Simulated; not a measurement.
# Relaxation around Al on the N site in AlN

Al on the N site in AlN, a crystal with space group P6₃mc: charge state +1, in a supercell of 72 atoms whose total spin moment was set to 1 μB. The atoms were relaxed with r²SCAN.

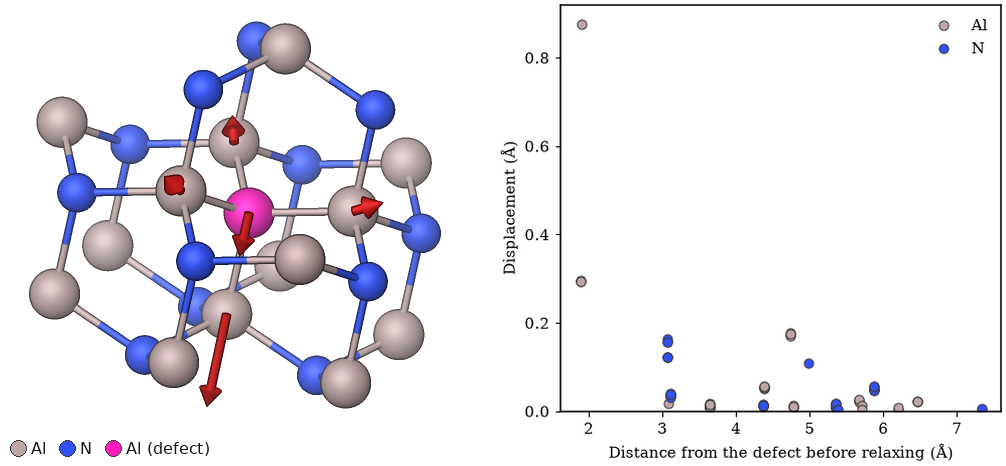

Left: the surroundings of the defect before relaxing, with arrows 2 times as long as the displacements. Right: how far each other atom moves.

The nearest neighbours of the Al atom are four Al. Their distance from it grows from 1.89 to 2.35 Å on average. Al itself leaves the site's centre by 0.41 Å. The largest displacement of another atom is 0.88 Å; beyond 4.7 Å, half the shortest distance between a defect and its periodic image, no atom moves by more than 0.18 Å.

Run time: 4.8 min on 4 threads of Arm Neoverse V1, shared host (relaxation of atoms, r2SCAN, spin-polarised, Al37N35, 72 atoms, charge +1, k-mesh 1×1×1, cutoff 500 eV).
